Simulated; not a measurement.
# ThSiO4 (I4_1/amd): the host for defect calculations, part 2 of 3

Aim: the runs on the perfect crystal ThSiO4 (I4_1/amd) that a defect calculation needs first.

Plane-wave PAW DFT, r2SCAN; relaxation of the host's cell and atoms (the session's first sound run).

So far. Step 3 (Dielectric tensors of the host): The principal values of the electronic dielectric tensor are 3.70, 3.70 and 3.93. The principal values of the static dielectric tensor are 12.47, 14.53 and 14.53.

### Step 4. Primitive cell on a dense mesh

A dense mesh gives the host's converged energy, against which the supercell's sampling is tested.

This step: plane-wave PAW DFT, r2SCAN; single point of the host's primitive cell on a dense mesh.

File dense/input.yaml:

```yaml
crystal:
  lattice:
    - [-3.5755403976, 3.5755403976, 3.163942618]
    - [3.5755403976, -3.5755403976, 3.163942618]
    - [3.5755403976, 3.5755403976, -3.163942618]
  atoms:
    - { symbol: Th, position: [0.5, 0.5, 0.0] }
    - { symbol: Th, position: [0.25, 0.75, 0.5] }
    - { symbol: Si, position: [0.0, 0.0, 0.0] }
    - { symbol: Si, position: [0.75, 0.25, 0.5] }
    - { symbol: O, position: [0.1651693441, 0.3413863603, 0.1762170162] }
    - { symbol: O, position: [0.7389523279, 0.4151693441, 0.3237829838] }
    - { symbol: O, position: [0.0913863603, 0.4151693441, 0.6762170162] }
    - { symbol: O, position: [0.1651693441, 0.9889523279, 0.8237829838] }
    - { symbol: O, position: [0.6586136397, 0.8348306559, 0.8237829838] }
    - { symbol: O, position: [0.5848306559, 0.2610476721, 0.6762170162] }
    - { symbol: O, position: [0.5848306559, 0.9086136397, 0.3237829838] }
    - { symbol: O, position: [0.0110476721, 0.8348306559, 0.1762170162] }
basis:
  ecutwfc: 500
  xc_grid: 2
hamiltonian:
  xc: r2scan
kpoints:
  mp_grid: { grid: [6, 6, 6] }
scf:
  occupations: { method: fermi_dirac, width: 0.01 }
  max_iter: 80
```

The run is started by

```bash
> dft run input.yaml --threads 4 --pin off --max-ram 7536MiB --backend cpu --events-out ev --progress --plain --runs-dir out
```

Numbers of over 12 decimals in the logs are rounded to 6 here.

Output:

```text
[...]
Crystal: 12 atoms, lattice volume = 161.798 Å³
Basis set: ecut = 500 eV, 4119 PW (Γ), exchange–correlation on 90×90×90 points (8 copies of the dense FFT grid, shifted against one another)
Bands: 52, of which v1, the nominal top of the filled ones, is band 40 counted from 1 (39 counted from 0)
Symmetry: 16 space group operations
[...]
k-points: 30 of 216
[...]
SCF iter   1: F=—  HF=-32338.305375 eV  |F-HF|=—  |Δ(HF+E_count)|=         —  Δρ=1.07e-2  dr2=2.40e-1  dr2_τ=8.27e-1  ethr=1.77e-3  ⟨swp⟩=7.3  Hψ=6725  notcnv=0
[...]
SCF iter   7: F=-32338.630186 eV  HF=-32338.630186 eV  |F-HF|=1.17e-8  |Δ(HF+E_count)|=   1.37e-8  Δρ=4.41e-6  dr2=3.88e-8  dr2_τ=2.15e-9  ethr=2.02e-10  ⟨swp⟩=2.0  Hψ=3837  notcnv=0
SCF 1 converged in 7 iterations: F = -32338.630186 eV  dr2 = 3.88e-8
[...]
SCF converged after 7 iterations
Free energy (F): -32338.630186 eV
[...]
Internal energy: -32338.630186 eV  (E = F + TS)
E sigma→0 (E₀):  -32338.630186 eV
Fermi energy:    10.075582 eV
[...]
```

Run time: 6.7 s. Hardware: 4 threads of Arm Neoverse V1, shared host; peak memory 0.8 GiB; 26 s of CPU time.

### Step 5. Self-consistent run

This step: plane-wave PAW DFT, r2SCAN; single point of the defect-free supercell, a test of its k-points.

System of this step: ThSiO4 (I4_1/amd). The cell holds 48 atoms: 8 Th, 8 Si and 32 O. Its edges and angles: a = 9.549 Å, b = 9.549 Å, c = 10.113 Å, α = 58.0°, β = 58.0°, γ = 64.0°.

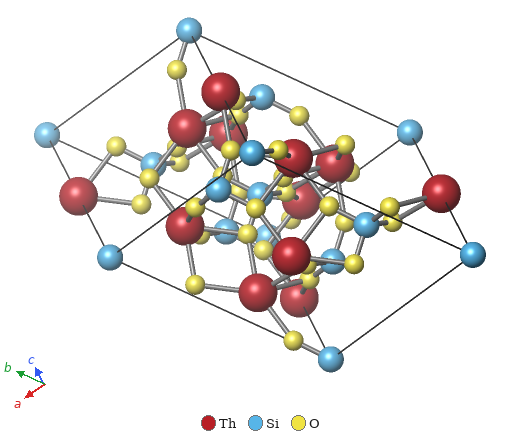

The cell of this step (thorium red, silicon blue, oxygen yellow). Bonds to atoms that aren't drawn are left out. Some periodic images of atoms are drawn too.

File pristine.sampling/input.yaml:

```yaml
crystal:
  lattice:
    - [0.0, 7.1510807951, 6.327885236]
    - [7.1510807951, 0.0, 6.327885236]
    - [7.1510807951, 7.1510807951, 0.0]
  atoms:
    - { symbol: Th, position: [0.0, 0.0, 0.5] }
    - { symbol: Th, position: [0.25, 0.25, 0.75] }
    - { symbol: Th, position: [0.5, 0.5, 0.0] }
    - { symbol: Th, position: [0.75, 0.75, 0.25] }
    - { symbol: Th, position: [0.125, 0.625, 0.375] }
    - { symbol: Th, position: [0.375, 0.875, 0.625] }
    - { symbol: Th, position: [0.625, 0.125, 0.875] }
    - { symbol: Th, position: [0.875, 0.375, 0.125] }
    - { symbol: Si, position: [0.0, 0.0, 0.0] }
    - { symbol: Si, position: [0.25, 0.25, 0.25] }
    - { symbol: Si, position: [0.5, 0.5, 0.5] }
    - { symbol: Si, position: [0.75, 0.75, 0.75] }
    - { symbol: Si, position: [0.125, 0.625, 0.875] }
    - { symbol: Si, position: [0.375, 0.875, 0.125] }
    - { symbol: Si, position: [0.625, 0.125, 0.375] }
    - { symbol: Si, position: [0.875, 0.375, 0.625] }
    - { symbol: O, position: [0.244476164, 0.4206931802, 0.255523836] }
    - { symbol: O, position: [0.494476164, 0.6706931802, 0.505523836] }
    - { symbol: O, position: [0.744476164, 0.9206931802, 0.755523836] }
    - { symbol: O, position: [0.994476164, 0.1706931802, 0.005523836] }
    - { symbol: O, position: [0.119476164, 0.7956931802, 0.7043068198] }
    - { symbol: O, position: [0.369476164, 0.0456931802, 0.9543068198] }
    - { symbol: O, position: [0.619476164, 0.2956931802, 0.2043068198] }
    - { symbol: O, position: [0.869476164, 0.5456931802, 0.4543068198] }
    - { symbol: O, position: [0.0456931802, 0.369476164, 0.630523836] }
    - { symbol: O, position: [0.2956931802, 0.619476164, 0.880523836] }
    - { symbol: O, position: [0.5456931802, 0.869476164, 0.130523836] }
    - { symbol: O, position: [0.7956931802, 0.119476164, 0.380523836] }
    - { symbol: O, position: [0.1706931802, 0.994476164, 0.8293068198] }
    - { symbol: O, position: [0.4206931802, 0.244476164, 0.0793068198] }
    - { symbol: O, position: [0.6706931802, 0.494476164, 0.3293068198] }
    - { symbol: O, position: [0.9206931802, 0.744476164, 0.5793068198] }
    - { symbol: O, position: [0.0793068198, 0.255523836, 0.244476164] }
    - { symbol: O, position: [0.3293068198, 0.505523836, 0.494476164] }
    - { symbol: O, position: [0.5793068198, 0.755523836, 0.744476164] }
    - { symbol: O, position: [0.8293068198, 0.005523836, 0.994476164] }
    - { symbol: O, position: [0.2043068198, 0.880523836, 0.2956931802] }
    - { symbol: O, position: [0.4543068198, 0.130523836, 0.5456931802] }
    - { symbol: O, position: [0.7043068198, 0.380523836, 0.7956931802] }
    - { symbol: O, position: [0.9543068198, 0.630523836, 0.0456931802] }
    - { symbol: O, position: [0.130523836, 0.4543068198, 0.869476164] }
    - { symbol: O, position: [0.380523836, 0.7043068198, 0.119476164] }
    - { symbol: O, position: [0.630523836, 0.9543068198, 0.369476164] }
    - { symbol: O, position: [0.880523836, 0.2043068198, 0.619476164] }
    - { symbol: O, position: [0.005523836, 0.8293068198, 0.1706931802] }
    - { symbol: O, position: [0.255523836, 0.0793068198, 0.4206931802] }
    - { symbol: O, position: [0.505523836, 0.3293068198, 0.6706931802] }
    - { symbol: O, position: [0.755523836, 0.5793068198, 0.9206931802] }
basis:
  ecutwfc: 500
  xc_grid: 2
hamiltonian:
  xc: r2scan
kpoints:
  mp_grid: { grid: [1, 1, 1] }
scf:
  occupations: { method: fermi_dirac, width: 0.01 }
  max_iter: 80
```

Output:

```text
[...]
Crystal: 48 atoms, lattice volume = 647.190 Å³
Basis set: ecut = 500 eV, 16423 PW (Γ), exchange–correlation on 144×144×150 points (8 copies of the dense FFT grid, shifted against one another)
Bands: 208, of which v1, the nominal top of the filled ones, is band 160 counted from 1 (159 counted from 0)
Symmetry: 64 space group operations
[...]
k-points: 1
[...]
SCF iter   1: F=—  HF=-129353.239330 eV  |F-HF|=—  |Δ(HF+E_count)|=         —  Δρ=1.07e-2  dr2=9.45e-1  dr2_τ=3.30e0  ethr=1.77e-3  ⟨swp⟩=7.0  Hψ=874  notcnv=0  defer=2
[...]
SCF iter   7: F=-129354.542527 eV  HF=-129354.542527 eV  |F-HF|=4.39e-8  |Δ(HF+E_count)|=   6.08e-8  Δρ=4.34e-6  dr2=1.49e-7  dr2_τ=7.49e-9  ethr=2.02e-10  ⟨swp⟩=2.0  Hψ=473  notcnv=0
SCF 1 converged in 7 iterations: F = -129354.542527 eV  dr2 = 1.49e-7
[...]
SCF converged after 7 iterations
Free energy (F): -129354.542527 eV
[...]
Internal energy: -129354.542527 eV  (E = F + TS)
E sigma→0 (E₀):  -129354.542527 eV
Fermi energy:    10.031936 eV
[...]
```

The job ended after 5.5 s (4 threads; peak memory 1 GiB).

Numbers from this step:

| Item | Value |
| --- | --- |
| energy over dense mesh | -4.54e-4 eV/atom |

### Step 6. Defect free supercell relaxed from its symmetric sites

This cell, the one that will hold the defects, is built from the relaxed host. Its coarser k-points can move the atoms a little, so it is relaxed from the symmetric sites, as the reference for the test of stability.

This step: plane-wave PAW DFT, r2SCAN; relaxation of the defect-free supercell from its symmetric sites.

pristine.symmetric/input.yaml, as its differences from pristine.sampling/input.yaml of step 5:

```diff
@@ -64 +64,12 @@
   max_iter: 80
+output:
+  forces: true
+relax:
+  f_tol: 0.01
+  max_steps: 60
+  escape_saddle: false
+checkpoint:
+  write: "../pristine.symmetric.run"
+  compress: false
+  write_wavefunctions: false
+  write_every: 100000
```

Output:

```text
[...]
Crystal: 48 atoms, lattice volume = 647.190 Å³
Basis set: ecut = 500 eV, 16423 PW (Γ), exchange–correlation on 144×144×150 points (8 copies of the dense FFT grid, shifted against one another)
Bands: 208, of which v1, the nominal top of the filled ones, is band 160 counted from 1 (159 counted from 0)
Symmetry: 64 space group operations
[...]
k-points: 1
[...]
SCF iter   1: F=—  HF=-129353.239330 eV  |F-HF|=—  |Δ(HF+E_count)|=         —  Δρ=1.07e-2  dr2=9.45e-1  dr2_τ=3.30e0  ethr=1.77e-3  ⟨swp⟩=7.0  Hψ=874  notcnv=0  defer=2
[...]
SCF iter   7: F=-129354.542527 eV  HF=-129354.542527 eV  |F-HF|=4.64e-8  |Δ(HF+E_count)|=   6.15e-8  Δρ=4.33e-6  dr2=1.47e-7  dr2_τ=7.62e-9  ethr=7.81e-10  ⟨swp⟩=4.0  Hψ=584  notcnv=0
SCF 1 converged in 7 iterations: F = -129354.542527 eV  dr2 = 1.47e-7
[...]
relax step   1: F+E_penalty+E_count = -129354.54252698 eV  Δ(F+E_penalty+E_count) = +0.000e0 eV  max|allowed force component| = 1.888e-2 eV/Å  Δτ_max = 0.0000 Å  (7 SCF iters, dr2 threshold 2.50e-6 eV, accepted)
[...]
SCF iter   4: F=-129354.542679 eV  HF=-129354.542679 eV  |F-HF|=2.65e-9  |Δ(HF+E_count)|=   5.07e-8  Δρ=2.15e-6  dr2=1.64e-8  dr2_τ=1.80e-9  ethr=3.13e-11  ⟨swp⟩=5.0  Hψ=665  notcnv=0
SCF 2 converged in 4 iterations: F = -129354.542679 eV  dr2 = 1.64e-8
relax step   2: F+E_penalty+E_count = -129354.54267894 eV  Δ(F+E_penalty+E_count) = -1.520e-4 eV  max|allowed force component| = 8.115e-3 eV/Å  Δτ_max = 0.0003 Å  (4 SCF iters, accepted)
[...]
SCF iter   2: F=-129354.542679 eV  HF=-129354.542679 eV  |F-HF|=1.41e-9  |Δ(HF+E_count)|=   3.27e-9  Δρ=1.25e-6  dr2=5.74e-9  dr2_τ=5.54e-10  ethr=5.13e-12  ⟨swp⟩=3.0  Hψ=380  notcnv=0
SCF 3 converged in 2 iterations: F = -129354.542679 eV  dr2 = 5.74e-9
SCF converged after 2 iterations
Free energy (F): -129354.542679 eV
[...]
Internal energy: -129354.542679 eV  (E = F + TS)
E sigma→0 (E₀):  -129354.542679 eV
Fermi energy:    10.031541 eV
[...]
--- Forces (eV/Å), atoms counted from 1 ---
  atom   1  Th     0.00000000     0.00000000    -0.00000000
  atom   2  Th     0.00000000     0.00000000    -0.00000000
  atom   3  Th     0.00000000     0.00000000     0.00000000
  atom   4  Th     0.00000000     0.00000000     0.00000000
  atom   5  Th     0.00000000    -0.00000000     0.00000000
  atom   6  Th     0.00000000     0.00000000    -0.00000000
  atom   7  Th     0.00000000    -0.00000000     0.00000000
  atom   8  Th     0.00000000    -0.00000000     0.00000000
  atom   9  Si     0.00000000     0.00000000    -0.00000000
  atom  10  Si     0.00000000    -0.00000000    -0.00000000
  atom  11  Si     0.00000000     0.00000000    -0.00000000
  atom  12  Si     0.00000000    -0.00000000    -0.00000000
  atom  13  Si     0.00000000     0.00000000     0.00000000
  atom  14  Si     0.00000000    -0.00000000     0.00000000
  atom  15  Si     0.00000000     0.00000000     0.00000000
  atom  16  Si     0.00000000    -0.00000000     0.00000000
  atom  17  O     -0.00811831     0.00000000    -0.00587873
  atom  18  O     -0.00811831    -0.00000000    -0.00587873
  atom  19  O     -0.00811831    -0.00000000    -0.00587873
  atom  20  O     -0.00811831    -0.00000000    -0.00587873
  atom  21  O      0.00000000     0.00811831    -0.00587873
  atom  22  O     -0.00000000     0.00811831    -0.00587873
  atom  23  O     -0.00000000     0.00811831    -0.00587873
  atom  24  O     -0.00000000     0.00811831    -0.00587873
  atom  25  O     -0.00000000    -0.00811831    -0.00587873
  atom  26  O      0.00000000    -0.00811831    -0.00587873
  atom  27  O      0.00000000    -0.00811831    -0.00587873
  atom  28  O     -0.00000000    -0.00811831    -0.00587873
  atom  29  O      0.00811831     0.00000000    -0.00587873
  atom  30  O      0.00811831     0.00000000    -0.00587873
  atom  31  O      0.00811831    -0.00000000    -0.00587873
  atom  32  O      0.00811831     0.00000000    -0.00587873
  atom  33  O      0.00000000     0.00811831     0.00587873
  atom  34  O      0.00000000     0.00811831     0.00587873
  atom  35  O     -0.00000000     0.00811831     0.00587873
  atom  36  O     -0.00000000     0.00811831     0.00587873
  atom  37  O     -0.00811831    -0.00000000     0.00587873
  atom  38  O     -0.00811831    -0.00000000     0.00587873
  atom  39  O     -0.00811831     0.00000000     0.00587873
  atom  40  O     -0.00811831    -0.00000000     0.00587873
  atom  41  O      0.00811831     0.00000000     0.00587873
  atom  42  O      0.00811831     0.00000000     0.00587873
  atom  43  O      0.00811831     0.00000000     0.00587873
  atom  44  O      0.00811831    -0.00000000     0.00587873
  atom  45  O      0.00000000    -0.00811831     0.00587873
  atom  46  O     -0.00000000    -0.00811831     0.00587873
  atom  47  O     -0.00000000    -0.00811831     0.00587873
  atom  48  O      0.00000000    -0.00811831     0.00587873
  max |Σ_I F_I| component: 4.34e-18 eV/Å
--- Relaxed structure (2 steps of the walk, 2 accepted, 0 SCFs on fresh bases) ---
  F+E_penalty+E_count = -129354.54267894 eV   max|allowed force component| = 8.115e-3 eV/Å
  atoms:
    - { symbol: Th, position: [0, 0, 0.500000] }
    - { symbol: Th, position: [0.250000, 0.250000, 0.750000] }
    - { symbol: Th, position: [0.500000, 0.500000, 0.0] }
    - { symbol: Th, position: [0.750000, 0.750000, 0.25] }
    - { symbol: Th, position: [0.125000, 0.625000, 0.375000] }
    - { symbol: Th, position: [0.375000, 0.875000, 0.625000] }
    - { symbol: Th, position: [0.625000, 0.125, 0.875000] }
    - { symbol: Th, position: [0.875000, 0.375000, 0.125] }
    - { symbol: Si, position: [0, 0, 0] }
    - { symbol: Si, position: [0.250000, 0.250000, 0.250000] }
    - { symbol: Si, position: [0.500000, 0.500000, 0.500000] }
    - { symbol: Si, position: [0.750000, 0.750000, 0.750000] }
    - { symbol: Si, position: [0.125, 0.625000, 0.875000] }
    - { symbol: Si, position: [0.375000, 0.875000, 0.125] }
    - { symbol: Si, position: [0.625000, 0.125000, 0.375000] }
    - { symbol: Si, position: [0.875000, 0.375000, 0.625000] }
    - { symbol: O, position: [0.244484, 0.420665, 0.255516] }
    - { symbol: O, position: [0.494484, 0.670665, 0.505516] }
    - { symbol: O, position: [0.744484, 0.920665, 0.755516] }
    - { symbol: O, position: [0.994484, 0.170665, 0.005516] }
    - { symbol: O, position: [0.119484, 0.795665, 0.704335] }
    - { symbol: O, position: [0.369484, 0.045665, 0.954335] }
    - { symbol: O, position: [0.619484, 0.295665, 0.204335] }
    - { symbol: O, position: [0.869484, 0.545665, 0.454335] }
    - { symbol: O, position: [0.045665, 0.369484, 0.630516] }
    - { symbol: O, position: [0.295665, 0.619484, 0.880516] }
    - { symbol: O, position: [0.545665, 0.869484, 0.130516] }
    - { symbol: O, position: [0.795665, 0.119484, 0.380516] }
    - { symbol: O, position: [0.170665, 0.994484, 0.829335] }
    - { symbol: O, position: [0.420665, 0.244484, 0.079335] }
    - { symbol: O, position: [0.670665, 0.494484, 0.329335] }
    - { symbol: O, position: [0.920665, 0.744484, 0.579335] }
    - { symbol: O, position: [0.079335, 0.255516, 0.244484] }
    - { symbol: O, position: [0.329335, 0.505516, 0.494484] }
    - { symbol: O, position: [0.579335, 0.755516, 0.744484] }
    - { symbol: O, position: [0.829335, 0.005516, 0.994484] }
    - { symbol: O, position: [0.204335, 0.880516, 0.295665] }
    - { symbol: O, position: [0.454335, 0.130516, 0.545665] }
    - { symbol: O, position: [0.704335, 0.380516, 0.795665] }
    - { symbol: O, position: [0.954335, 0.630516, 0.045665] }
    - { symbol: O, position: [0.130516, 0.454335, 0.869484] }
    - { symbol: O, position: [0.380516, 0.704335, 0.119484] }
    - { symbol: O, position: [0.630516, 0.954335, 0.369484] }
    - { symbol: O, position: [0.880516, 0.204335, 0.619484] }
    - { symbol: O, position: [0.005516, 0.829335, 0.170665] }
    - { symbol: O, position: [0.255516, 0.079335, 0.420665] }
    - { symbol: O, position: [0.505516, 0.329335, 0.670665] }
    - { symbol: O, position: [0.755516, 0.579335, 0.920665] }
```

Wall time 12 s (4 threads); peak memory 1 GiB.

Hardly anything moved in the relaxation; the energy changed by under 0.2 meV an atom.

(Part 2 of 3 ends here.)

[Logs are printed without paths, hosts, clocks, repeated set-up lines and the standing remarks that a program may print on its own settings, such as how far it seeks lower states.]

[Hosts, paths, dates, database ids (printed as entryN), source tags and the programs' standing remarks are cut or masked in the printed files.]

[Runs of the host that timed out are not shown.]

[For some hosts the program warned that the k-mesh of the response run may be too coarse for force constants and the static dielectric constant; such warnings are not always shown.]
